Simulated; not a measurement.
## Second-order optical response of MoSeO (model structure)

How strongly does MoSeO (model structure) double the frequency of light? The structure is a model built here, which may or may not match a known phase.

Program: an electronic-structure code. Level of theory: DFT, PBE, plane-wave PAW, default files, scalar-relativistic, independent-particle optical response without local fields. Results are calculated unless marked as measured.

**1. The structure**

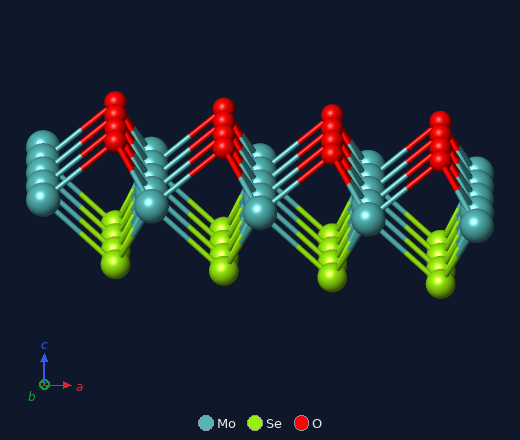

The starting structure, seen nearly edge on (molybdenum teal, selenium green, oxygen red). 4×4×1 cells are drawn. Bonds to atoms that aren't drawn are left out. Some periodic images of atoms are drawn too.

The cell holds 3 atoms: 1 Mo, 1 Se and 1 O. Its edges and angles: a = 2.951 Å, b = 2.951 Å, c = 29.619 Å, α = 90.0°, β = 90.0°, γ = 120.0°. All S replaced by O in a single layer of MoSeS. Vacuum lies along c. The height across the vacuum is the one that the program set for its solve, not the one typed.

**2. Relaxation**

The structure was built or cut out here, so it is relaxed before any spectrum is computed.

This step: DFT, PBE, plane-wave PAW, default files, scalar-relativistic, relaxation.

Contents of input.yaml:

```yaml
crystal:
  lattice:
    - [2.95128919, 0.0, 0.0]
    - [-1.47564459, 2.55589141, 0.0]
    - [0.0, 0.0, 19.20653151]
  atoms:
    - { symbol: Mo, position: [0.0, 0.0, 0.50405145] }
    - { symbol: Se, position: [0.66666667, 0.33333333, 0.42425577] }
    - { symbol: O, position: [0.66666667, 0.33333333, 0.57574423] }
  periodic: [true, true, false]
kpoints:
  mp_grid: { grid: [10, 10, 1] }
scf:
  occupations: { method: fermi_dirac, width: 0.05 }
hamiltonian:
  xc: pbe
  pseudopotentials: { kind: paw }
output:
  forces: true
  stress: true
relax:
  f_tol: 0.02
  max_steps: 50
  cell: {}
```

Run with:

```console
dft run input.yaml --threads 4 --pin off --max-ram 8192MiB --backend cpu --events-out ev --progress --plain --runs-dir out
```

Numbers of over 12 decimals in the logs are rounded to 6 here.

What it wrote:

```text
[...]
F+E_penalty+E_count = -10993.41730118 eV   max|allowed force component| = 5.706e-4 eV/Å   (the final SCF, on the basis selected at the relaxed cell)
  cell:  # Å, volume = 241.3097 Å³
    - [3.067156, -3.0000846943003505e-9, 0]
    - [-1.533578, 2.656235, 0]
    - [0, 0, 29.619136]
  atoms:
    - { symbol: Mo, position: [2.3456430311805715e-17, 1.2151926455776047e-18, 0.332519] }
    - { symbol: Se, position: [0.666667, 0.333333, 0.272757] }
    - { symbol: O, position: [0.666667, 0.333333, 0.370027] }
[key lines of the parts left out:]
SCF converged after 8 iterations
Free energy (F): -10993.417301 eV
Fermi energy:    -4.877969 eV
P = ½ c Tr σ = 0.0153 N/m
```

Wall time 27 s (4 threads of Intel Xeon Platinum 8259CL at 2.50GHz (Skylake/Cascade Lake), shared host); peak memory 0.59 GiB.

With the open boundary the program solves in a cell lengthened to 29.6 Å along the normal; volumes below are of that cell.

The steps of the relaxation:

```tsv
step	energy less that of the first step (eV)	largest force component (eV/Å)	volume (Å³)
1	0.0000	10.0776	223.42
2	-1.3251	1.3004	245.76
3	-1.3753	0.2932	240.82
4	-1.3777	0.0706	241.15
5	-1.3781	0.0195	240.61
6	-1.3780	0.0001	240.85
7*	-1.3876	0.0010	240.85
8	-1.3875	0.0006	241.31
9*	-1.3877	0.0006	241.31
```

Relaxation steps marked * repeat the geometry before them on a plane-wave basis chosen anew for their cell, so energy and pressure can jump there.

The run keeps the 6 symmetry operations that it works with, so distortions that break them were not tested.

```tsv
cell as run	before	after	change
a (Å)	2.951	3.067	+3.9 %
b (Å)	2.951	3.067	+3.9 %
```

The atoms that moved most (Å, along periodic axes as changes of fractional coordinates times the final cell, across vacuum about the mean position):

```tsv
atom	dx	dy	dz	length
Mo1	0.000	0.000	0.168	0.168
O3	0.000	0.000	-0.098	0.098
Se2	0.000	0.000	-0.070	0.070
```

The relaxed structure:

```
Mo Se O
1.0
     3.06716    0.00000    0.00000
    -1.53358    2.65624    0.00000
     0.00000    0.00000   29.61914
Mo Se O
1 1 1
Cartesian
  0.0000 0.0000 9.8489
  1.5336 0.8854 8.0788
  1.5336 0.8854 10.9599
```

The relaxation ends with a largest force component of 5.7e-4 eV/Å.

**3. Ground state and bands**

The self-consistent density comes first; it also tells whether there is a gap, which decides the occupations and the need for a Drude term.

This step: DFT, PBE, plane-wave PAW, default files, scalar-relativistic, ground state.

Contents of input.yaml:

```yaml
crystal:
  lattice:
    - [3.0671563042, -3.0e-09, 0.0]
    - [-1.5335781495, 2.6562352783, 0.0]
    - [0.0, 0.0, 29.6191357608]
  atoms:
    - { symbol: Mo, position: [0.0, 0.0, 0.3325192492] }
    - { symbol: Se, position: [0.6666666667, 0.3333333333, 0.2727565541] }
    - { symbol: O, position: [0.6666666667, 0.3333333333, 0.3700265081] }
  periodic: [true, true, false]
kpoints:
  mp_grid: { grid: [10, 10, 1] }
  band_path:
    path:
      - [0.0, 0.0, 0.0]
      - [0.5, 0.0, 0.0]
      - [0.33333333, 0.33333333, 0.0]
      - [0.0, 0.0, 0.0]
    npoints: 20
scf:
  occupations: { method: fermi_dirac, width: 0.05 }
  n_extra_bands: 7
hamiltonian:
  xc: pbe
  pseudopotentials: { kind: paw }
output:
  forces: true
  stress: true
  populations: true
  write_bands: true
```

What it wrote:

```text
[...]
Crystal: 3 atoms, lattice volume = 241.310 Å³
Basis set: ecut = 420 eV, 4683 PW (Γ), exchange–correlation on 48×48×400 points (8 copies of the dense FFT grid, shifted against one another)
Bands: 25, of which v1, the nominal top of the filled ones, is band 18 counted from 1 (17 counted from 0)
[...]
k-points: 14 of 100 (time reversal used)
[...]
SCF 1 converged in 10 iterations: F = -10993.417301 eV  dr2 = 2.55e-9
[...]
SCF converged after 10 iterations
[...]
Free energy (F): -10993.417301 eV
[...]
Fermi energy:    -4.877947 eV
[...]
```

Wall time 8.1 s (4 threads); peak memory 0.67 GiB; 30 s of CPU time.

Numbers from this step:

```
free energy                  : -10993.4173 eV
Fermi energy                 : -4.878 eV
gap by band count            : 0.8737 eV
electrons                    : 36
symmetry operations          : 6
gap on the path              : 0.7920 eV
least direct gap on the path : 1.950 eV
```

There is a gap, 0.79 eV on the path.

**4. Spectrum**

With the density converged, the vertical transitions are summed over the zone.

This step: DFT, PBE, plane-wave PAW, default files, scalar-relativistic, independent-particle optical response without local fields.

input.yaml, the sections that differ from step 3:

```yaml
kpoints:
  mp_grid: { grid: [10, 10, 1] }
scf:
  occupations: { method: fixed }
output:
  optics:
    e_range: [0, 10]
    de: 0.05
    sigma: 0.1
    nscf_kmesh: { grid: [18, 18, 1] }
    bands: { spectra_wanted_up_to: 10 }
# crystal, hamiltonian: as in step 3
```

What it wrote:

```text
[...]
Crystal: 3 atoms, lattice volume = 241.310 Å³
Basis set: ecut = 420 eV, 4683 PW (Γ)
Bands: 22, of which v1, the nominal top of the filled ones, is band 18 counted from 1 (17 counted from 0)
Symmetry: 6 space group operations
[...]
k-points: 14 of 100 (time reversal used)
[...]
SCF iter   1: F=—  HF=-10993.424239 eV  |F-HF|=—  |Δ(HF+E_count)|=         —  Δρ=4.85e-3  dr2=1.17e-1  ethr=1.77e-3  ⟨swp⟩=7.1  Hψ=1727  notcnv=0  defer=28
[...]
SCF iter  14: F=-10993.417304 eV  HF=-10993.417304 eV  |F-HF|=2.91e-11  |Δ(HF+E_count)|=  7.28e-12  Δρ=2.35e-8  dr2=7.81e-13  ethr=1.00e-12  ⟨swp⟩=3.5  Hψ=1028  notcnv=0
SCF 1 converged in 14 iterations: F = -10993.417304 eV  dr2 = 7.81e-13
[...]
NSCF: frozen V_eff on 37 k-points
[...]
output.optics: what the bands over the 41 summed would add to eps1, eps2 and the energy-loss function is held between a lower and an upper bound (10 Lanczos steps). eps1, eps2 and their loss function (loss_summed_bands) are given on every row as the summed bands alone make them. Along an axis, on a row where the two bounds hold the loss function to about 1 % of the greater of itself and 0.5 % of |1/eps|, its cell (loss_completed) is given, with the completed eps1 and eps2 that it is formed of (a cell that is left empty reads nan in the table and null in the record). The two bounds hold it so along every axis on all 201 rows up to 10.000 eV. [rest of the remark cut]
SCF converged after 14 iterations
Free energy (F): -10993.417304 eV
[...]
Internal energy: -10993.417304 eV  (E = F + TS)
E sigma→0 (E₀):  -10993.417304 eV
Fermi energy:    -5.271668 eV
[...]
--- Band table (eV; the first three rows and the last of 14) ---
  k-point 0: bands = [... 14 lower, -8.9779, -7.0039, -7.0039, -5.2717, -3.2745, -3.2745, -2.4072, -2.4072]
  k-point 1: bands = [... 14 lower, -8.8739, -7.3612, -7.1326, -5.4421, -3.3773, -3.2029, -2.9727, -2.4274]
  k-point 2: bands = [... 14 lower, -8.9489, -8.1247, -7.3245, -6.0024, -3.9295, -3.3112, -2.9648, -2.1990]
  k-point 13: bands = [... 14 lower, -9.9278, -9.3635, -8.2335, -6.4342, -4.3980, -3.1054, -2.3145, -1.8995]
```

The job ended after 34 s (4 threads; peak memory 1.2 GiB).

Reading the cycles: dr2 is the Hartree energy of the density residual (eV), the measure of convergence; HF is the Harris–Foulkes estimate of the energy, which meets the free energy F at convergence.

Numbers from this step:

* static polarisability along x: 7.283 Å
* onset (0.5 % absorbance, or the direct gap if higher): 1.950 eV
* strongest absorbance peak: 4.167 eV
* peak absorbance: 31.38 %
* least direct gap on the mesh: 1.950 eV
* bands summed: 41
* spectra valid up to: 14.93 eV
* program's estimate of the k-sum error in Im epsilon: 0.1 %
* electrons in the f-sum: 16.81

The absorbance of the free sheet, E ∥ x or y has structure finer than the step of the table below, so its rows give means over 0.5 eV, whole bins alone (the curve runs from 0 to 10 eV). Peaks (eV: height): 2.10: 17.4, 2.95: 22.7, 4.15: 31.2, 7.30: 12.7, 9.85: 11.5.

Absorbance of the free sheet, E ∥ x or y against photon energy; means over each step:

```tsv
photon energy (eV)	absorbance of the free sheet, E ∥ x or y (%)
1.5	0.00161
2.0	10.1
2.5	10.6
3.0	13.8
3.5	11.5
4.0	26.3
4.5	15.4
5.0	12.3
5.5	9.86
6.0	10.0
6.5	11.3
7.0	10.8
7.5	11.5
8.0	7.91
8.5	6.12
9.0	8.80
9.5	9.86
```

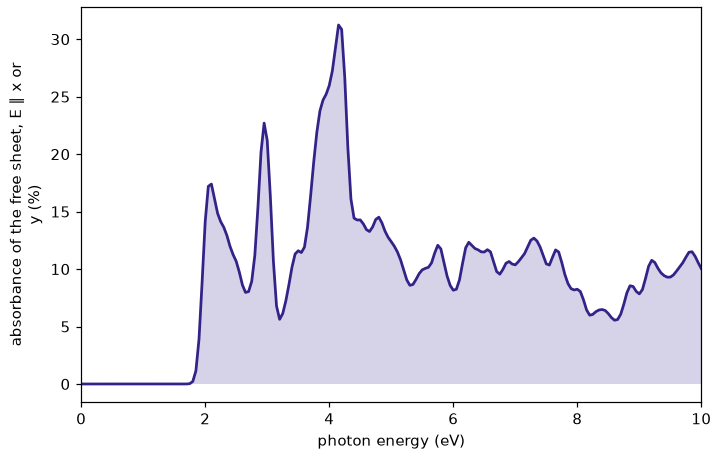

Absorbance of the free sheet, E ∥ x or y, plotted against photon energy.

**5. Second-order susceptibility**

The static χ(2) follows from first-order wave functions by the 2n+1 theorem, local fields included.

This step: DFT, PBE, plane-wave PAW, default files, scalar-relativistic, static second-order response by perturbation theory.

Changes to input.yaml since step 4:

```diff
@@ -17,8 +17,3 @@
   pseudopotentials: { kind: paw }
-output:
-  optics:
-    e_range: [0, 10]
-    de: 0.05
-    sigma: 0.1
-    nscf_kmesh: { grid: [18, 18, 1] }
-    bands: { spectra_wanted_up_to: 10 }
+dielectric:
+  raman: true
```

What it wrote:

```text
[...]
Crystal: 3 atoms, lattice volume = 241.310 Å³
Basis set: ecut = 420 eV, 4683 PW (Γ), exchange–correlation on 48×48×400 points (8 copies of the dense FFT grid, shifted against one another)
Bands: 22, of which v1, the nominal top of the filled ones, is band 18 counted from 1 (17 counted from 0)
[...]
k-points: 31 of 100 (irreducible under 2 space group operations, time reversal used)
[...]
SCF 1 converged in 14 iterations: F = -10993.417300 eV  dr2 = 2.45e-11
[...]
DFPT response loops at Γ: preconditioner auto → none (the input reference at scf.mixing.eps_inf says where Resta's filter doesn't serve); β = 0.50; Broyden in place of MSR1
[...]
Bands: 19, of which v1, the nominal top of the filled ones, is band 18 counted from 1 (17 counted from 0)
k-points: 171 of 648 (irreducible under 2 space group operations, time reversal used)
[...]
SCF 1 converged in 8 iterations: F = -10993.408853 eV  dr2 = 1.70e-11
[...]
SCF converged after 14 iterations
Free energy (F): -10993.417300 eV
[...]
Fermi energy:    -5.271775 eV
[...]
ε∞ (high-frequency dielectric tensor):
[...]
α∞ (the layer's polarisability for a field applied outside it; Å, Gaussian; ε∞ is over the cell's 29.619 Å):
[...]
solved inside a basis spanned on kpoints, on 18×18×2 k-points: ε∞ is read to err by 1.3e-2, Z* by 1.8e-2 e (field_mesh: kpoints solves on kpoints); Z* is corrected for what the basis lacks
[...]
```

The job ended after 8.5 min (4 threads; peak memory 2.6 GiB; 32 min of CPU time).

This step gave:

- largest chi(2) component at low energy: 8.480 nm pm/V

Static second-order susceptibility; symmetry ties some of these components together, cell value times cell height. Chi2, by row:

```tsv
component	χ(2) (nm·pm/V)
xxy	0.72
xxz	8.48
yyy	-0.72
yyz	8.48
zzz	0.36
```

**6. Outcome**

```json
{"gap on the path": "0.792 eV", "least direct gap on the path": "1.95 eV", "static polarisability along x": "7.28 Å", "onset (0.5 % absorbance, or the direct gap if higher)": "1.95 eV", "strongest absorbance peak": "4.17 eV", "peak absorbance": "31.4 %", "largest chi(2) component at low energy (second-order susceptibility)": "8.48 nm pm/V"}
```

**Reading.** The largest component at low energy is 8.48 nm pm/V. In the base spectrum excitons and phonon-assisted transitions are missing, and so are local fields; PBE gaps are as a rule too small, which pulls the onset down and the polarisability up. In the base run ε includes the program's bounded estimate of what the bands above those summed add. In the base run the cell is 29.6 Å high, and the in-plane polarisability is (ε − 1) times that height over 4π; a run in another cell uses its own height.

[Logs are printed without paths, hosts, clocks, repeated set-up lines and the standing remarks that a program may print on its own settings, such as how far it seeks lower states.]

[Hosts, paths, dates, database ids (printed as entryN), source tags and the programs' standing remarks are cut or masked in the printed files.]
